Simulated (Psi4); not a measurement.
# SiO (SMILES O=[Si]): PBE/cc-pVQZ-DK (sfX2C, sweep point 3)

What is the vertical ionisation energy of SiO at PBE/cc-pVQZ-DK (sfX2C, sweep point 3)? Input form: a Python script.

The results are computed with Psi4 1.11.

**What is known from experiment.**

The adiabatic ionisation energy of gaseous SiO is estimated as $11.59 \pm 0.01$ eV from 1+1 REMPI of a laser-ablated plume in a Paul trap, allowing for a lowering of the threshold by the trap field of at most about 17 meV [1]. An earlier photoelectron value, quoted in the same work, is $11.61 \pm 0.01$ eV [1]. The two agree within their uncertainties, though the photoelectron value is reported to disagree with an earlier fit to a Rydberg series [1].

The $A\,^1\Pi \leftarrow X\,^1\Sigma^+$ absorption of SiO in solid neon is a vibrational progression that starts at about 235 nm at 6 K [2] and extends to shorter wavelengths. A very weak progression from laser-vaporised $\mathrm{Mg_2SiO_4}$, also in neon, originates at 234 nm at 6.3 K [3]. In the gas, REMPI places the (5,0) band at 213.977 nm and the (6,0) band at 210.47 nm [1]. These are origins and single vibronic bands, not vertical excitation energies.

The Si–O stretching fundamental in solid neon lies at 1228 $\mathrm{cm^{-1}}$ at 6.3 K [3]; a second study, at 6.5 K, finds 1228.5 $\mathrm{cm^{-1}}$ in one experiment and 1228.0 $\mathrm{cm^{-1}}$ in the others [4]. Anharmonicity puts the harmonic wavenumber of the free molecule roughly 12 $\mathrm{cm^{-1}}$ above its fundamental.

Sources

[1] "IP determination and 1+1 REMPI spectrum of SiO at 210-220 nm with implications for SiO$^{+}$ ion trap loading" (2017, arXiv:1710.08905)
[2] "Formation of silicon oxide grains at low temperature" (2013, arXiv:1312.5517)
[3] "Cold condensation of dust in the ISM" (2015, arXiv:1502.00388)
[4] "Separate silicate and carbonaceous solids formed from mixed atomic and molecular species diffusing in neon ice" (2020, arXiv:2002.10728)

This is context; the session makes no direct comparison.

## 1. The structure to begin with

The species is SiO (2 atoms), meant as a singlet with charge 0. SMILES: `O=[Si]`. The coordinates come from a PBE0-D4/def2-TZVP relaxation.

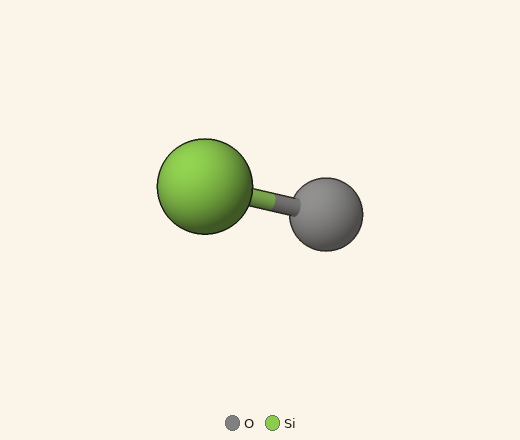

Viewed from a chosen angle; oxygen grey, silicon green.

## 2. A single-point energy at PBE/cc-pVQZ-DK (sfX2C, sweep point 3)

Contents of osi.py:

```python
import psi4

psi4.set_memory('1600 MB')
psi4.set_num_threads(1)
psi4.set_output_file('output.dat', False)

geom = psi4.geometry("""
0 1
O     -0.640700     0.231500    -0.324000
Si     0.640700    -0.231500     0.324000
symmetry c1
""")

options = {'basis': 'cc-pVQZ-DK', 'reference': 'rks', 'puream': True, 'scf_type': 'pk', 'dft_radial_points': 99, 'dft_spherical_points': 590, 'relativistic': 'x2c'}
psi4.set_options(options)

e_tot, wfn = psi4.energy("pbe", return_wfn=True)
print(f'pbe energy: {e_tot:.10f} Eh')
for k, v in sorted(psi4.core.scalar_variables().items()):
    print(f'{k:45s} {v:18.10f}')
```

Launch:

```sh
$ python osi.py
```

output.dat:

```text
[...]
  Running in c1 symmetry.
[...]
  Nuclear repulsion =   39.283332351226669
[...]
  Multiplicity = 1
[...]
  Nalpha       = 11
  Nbeta        = 11
[...]
    Number of basis functions: 114
[...]
    WARNING: The X2C and Dirac Hamiltonians have substatially different eigenvalues!
             This is probably caused by the recontraction of the basis set.
[...]
   @RKS iter   1:  -364.83141228394817   -1.09784e-01   8.71430e-03 DIIS/ADIIS
[...]
   @RKS iter   9:  -365.21660436815210   -4.86097e-07   2.56542e-07 DIIS
[...]
    Orbital Energies [Eh]
    ---------------------
    Doubly Occupied:
       1A    -65.624035     2A    -18.749140     3A     -5.117737
       4A     -3.507734     5A     -3.507734     6A     -3.499274
       7A     -0.861838     8A     -0.393215     9A     -0.296867
      10A     -0.296867    11A     -0.272622
[...]
  @RKS Final Energy:  -365.21660436815210
   => Energetics <=
    Nuclear Repulsion Energy =             39.2833323512266688
    One-Electron Energy =                -583.9322881564378349
    Two-Electron Energy =                 208.7230433803940741
    DFT Exchange-Correlation Energy =     -29.2906919433350481
    Empirical Dispersion Energy =           0.0000000000000000
    VV10 Nonlocal Energy =                  0.0000000000000000
    Total Energy =                       -365.2166043681521046
[...]
 Multipole Moments:
 ------------------------------------------------------------------------------------
     Multipole            Electronic (a.u.)      Nuclear  (a.u.)        Total (a.u.)
 ------------------------------------------------------------------------------------
 L = 1.  Multiply by 2.5417464519 to convert [e a0] to [Debye]
 Dipole X            :          0.0000000            0.0000000            0.0000000
 Dipole Y            :         -0.0000000            0.0000000           -0.0000000
 Dipole Z            :          1.0988947            0.0073522            1.1062469
 Magnitude           :                                                    1.1062469
[...]
```

The script printed:

```text
pbe energy: -365.2166043682 Eh
CURRENT ENERGY                                   -365.2166043682
CURRENT REFERENCE ENERGY                         -365.2166043682
DD SOLVATION ENERGY                                 0.0000000000
DFT FUNCTIONAL TOTAL ENERGY                      -365.2166043682
DFT TOTAL ENERGY                                 -365.2166043682
DFT VV10 ENERGY                                     0.0000000000
DFT XC ENERGY                                     -29.2906919433
GRID ELECTRONS ALPHA                               10.9999999806
GRID ELECTRONS BETA                                10.9999999806
GRID ELECTRONS TOTAL                               21.9999999612
NUCLEAR REPULSION ENERGY                           39.2833323512
ONE-ELECTRON ENERGY                              -583.9322881564
PCM POLARIZATION ENERGY                             0.0000000000
PE ENERGY                                           0.0000000000
SCF ITERATION ENERGY                             -365.2166043682
SCF ITERATIONS                                      9.0000000000
SCF TOTAL ENERGY                                 -365.2166043682
TWO-ELECTRON ENERGY                               208.7230433804
XC GRID RADIAL POINTS                              99.0000000000
XC GRID SPHERICAL POINTS                          590.0000000000
XC GRID TOTAL POINTS                           112516.0000000000
```

It took 12 s on 1 thread of AMD EPYC 7B13 (Zen 3), shared host; peak memory 0.86 GiB.

## 3. The doublet cation, same level

Contents of osi.py:

```python
import psi4

psi4.set_memory(1600000000)
psi4.set_num_threads(1)
psi4.set_output_file('run.log', False)

mol = psi4.geometry("""
1 2
O     -0.640700     0.231500    -0.324000
Si     0.640700    -0.231500     0.324000
symmetry c1
""")

psi4.set_options({
    'basis': 'cc-pVQZ-DK',
    'reference': 'uks',
    'puream': True,
    'scf_type': 'pk',
    'dft_radial_points': 99,
    'dft_spherical_points': 590,
    'maxiter': 150,
    'relativistic': 'x2c',
})

e, wfn = psi4.energy('PBE', molecule=mol, return_wfn=True)
print(f'PBE energy: {e:.10f} Eh')
for k, v in sorted(psi4.core.scalar_variables().items()):
    print(f'{k:45s} {v:18.10f}')
```

Launch:

```sh
$ python osi.py
```

run.log:

```text
[...]
  Running in c1 symmetry.
[...]
  Nuclear repulsion =   39.283332351226669
[...]
  Multiplicity = 2
[...]
  Nalpha       = 11
  Nbeta        = 10
[...]
    Number of basis functions: 114
[...]
    WARNING: The X2C and Dirac Hamiltonians have substatially different eigenvalues!
             This is probably caused by the recontraction of the basis set.
[...]
   @UKS iter   1:  -364.40577528201322    3.15853e-01   8.31363e-03 DIIS/ADIIS
[...]
   @UKS iter  10:  -364.80218093701654   -8.50023e-08   7.08172e-07 DIIS
[...]
   @S^2 Observed:                7.546750770E-01
[...]
    Orbital Energies [Eh]
    ---------------------
    Alpha Occupied:
       1A    -66.004787     2A    -19.101615     3A     -5.489147
       4A     -3.877785     5A     -3.877785     6A     -3.875756
       7A     -1.201360     8A     -0.733313     9A     -0.617306
      10A     -0.608495    11A     -0.608495
    Alpha Virtual:
      12A     -0.398565    13A     -0.398565    14A     -0.270134
      15A     -0.132133    16A     -0.115876    17A     -0.115876
      18A     -0.081178    19A     -0.081178    20A     -0.053568
      21A     -0.045764    22A     -0.045764    23A      0.049408
      24A      0.199243    25A      0.241971    26A      0.241971
[...]
  @UKS Final Energy:  -364.80218093701654
   => Energetics <=
    Nuclear Repulsion Energy =             39.2833323512266688
    One-Electron Energy =                -576.3134938518874151
    Two-Electron Energy =                 201.2138352656940583
    DFT Exchange-Correlation Energy =     -28.9858547020499024
    Empirical Dispersion Energy =           0.0000000000000000
    VV10 Nonlocal Energy =                  0.0000000000000000
    Total Energy =                       -364.8021809370165442
[...]
 Multipole Moments:
 ------------------------------------------------------------------------------------
     Multipole            Electronic (a.u.)      Nuclear  (a.u.)        Total (a.u.)
 ------------------------------------------------------------------------------------
 L = 1.  Multiply by 2.5417464519 to convert [e a0] to [Debye]
 Dipole X            :          0.0000000            0.0000000            0.0000000
 Dipole Y            :          0.0000000            0.0000000            0.0000000
 Dipole Z            :          1.6812985            0.0073522            1.6886507
 Magnitude           :                                                    1.6886507
[...]
```

Standard output:

```text
PBE energy: -364.8021809370 Eh
CURRENT ENERGY                                   -364.8021809370
CURRENT REFERENCE ENERGY                         -364.8021809370
DD SOLVATION ENERGY                                 0.0000000000
DFT FUNCTIONAL TOTAL ENERGY                      -364.8021809370
DFT TOTAL ENERGY                                 -364.8021809370
DFT VV10 ENERGY                                     0.0000000000
DFT XC ENERGY                                     -28.9858547020
GRID ELECTRONS ALPHA                               10.9999999802
GRID ELECTRONS BETA                                 9.9999999824
GRID ELECTRONS TOTAL                               20.9999999625
NUCLEAR REPULSION ENERGY                           39.2833323512
ONE-ELECTRON ENERGY                              -576.3134938519
PCM POLARIZATION ENERGY                             0.0000000000
PE ENERGY                                           0.0000000000
SCF ITERATION ENERGY                             -364.8021809370
SCF ITERATIONS                                     10.0000000000
SCF TOTAL ENERGY                                 -364.8021809370
TWO-ELECTRON ENERGY                               201.2138352657
XC GRID RADIAL POINTS                              99.0000000000
XC GRID SPHERICAL POINTS                          590.0000000000
XC GRID TOTAL POINTS                           112516.0000000000
```

It took 15 s on 1 thread of AMD EPYC 7B13 (Zen 3), shared host; peak memory 0.86 GiB.

## 4. Summary of results

At PBE/cc-pVQZ-DK (sfX2C, sweep point 3):

| quantity | value |
| --- | --- |
| singlet SiO: total energy | -365.21660 Eh |
| singlet SiO: dipole moment | 2.81 D |
| singlet SiO: HOMO energy | -7.42 eV |
| singlet SiO: LUMO energy | -2.79 eV |
| singlet SiO: HOMO–LUMO gap | 4.63 eV |
| doublet cation: total energy | -364.80218 Eh |
| doublet cation: HOMO energy (highest over α and β) | -16.29 eV |
| doublet cation: LUMO energy (lowest over α and β) | -15.16 eV |
| doublet cation: ⟨S²⟩ | 0.755 |
| vertical ionisation energy (to the doublet cation) | 11.277 eV |

In words: The vertical ionisation energy comes to 11.28 eV (260 kcal/mol). −ε(HOMO) before ionisation, 7.42 eV, is 3.86 eV below this ionisation energy.
